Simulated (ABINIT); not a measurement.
# Electron bands of KI

KI in the cubic space group Fm3̄m; a = 7.066 Å. The bands below were taken from a PBE calculation by ABINIT (a plane-wave cutoff of 898 eV). Dots are the computed points. Zero is the top of the valence band.

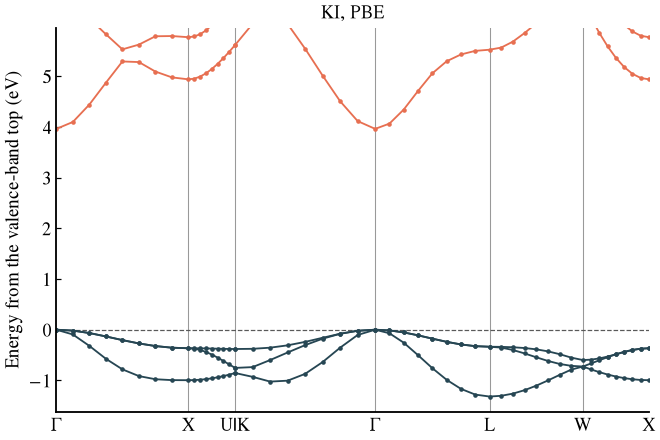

Both band edges lie at Γ on this path. The gap is 3.96 eV and direct on this path, to within 0.01 eV. The uppermost set of filled bands, three in number, spans 1.3 eV on these lines. PBE as a rule gives too small a gap, so the measured one is probably larger. The run leaves out spin–orbit coupling, which for I splits and shifts bands noticeably.

| point | highest filled (eV) | lowest empty (eV) | difference (eV) |
| --- | --- | --- | --- |
| Γ | 0.00 | 3.96 | 3.96 |
| X | −0.37 | 4.94 | 5.31 |
| U | −0.38 | 5.62 | 6.00 |
| K | −0.38 | 5.62 | 6.00 |
| L | −0.34 | 5.52 | 5.86 |
| W | −0.60 | 6.47 | 7.07 |

Some of these levels lie outside the frame of the plot.

Wall times in the study that this comes from, which may hold more runs than are used here (ABINIT, PBE, KI, 2 atoms, cutoff 33 Ha), all on 1 thread of Arm Neoverse V2, shared host:

| run | k-mesh | wall time |
| --- | --- | --- |
| SCF | 6×6×6 | 31 s |
| bands | – | 70 s |

Each time is that of one step. Some steps read the files of earlier runs, which need not all be listed here.
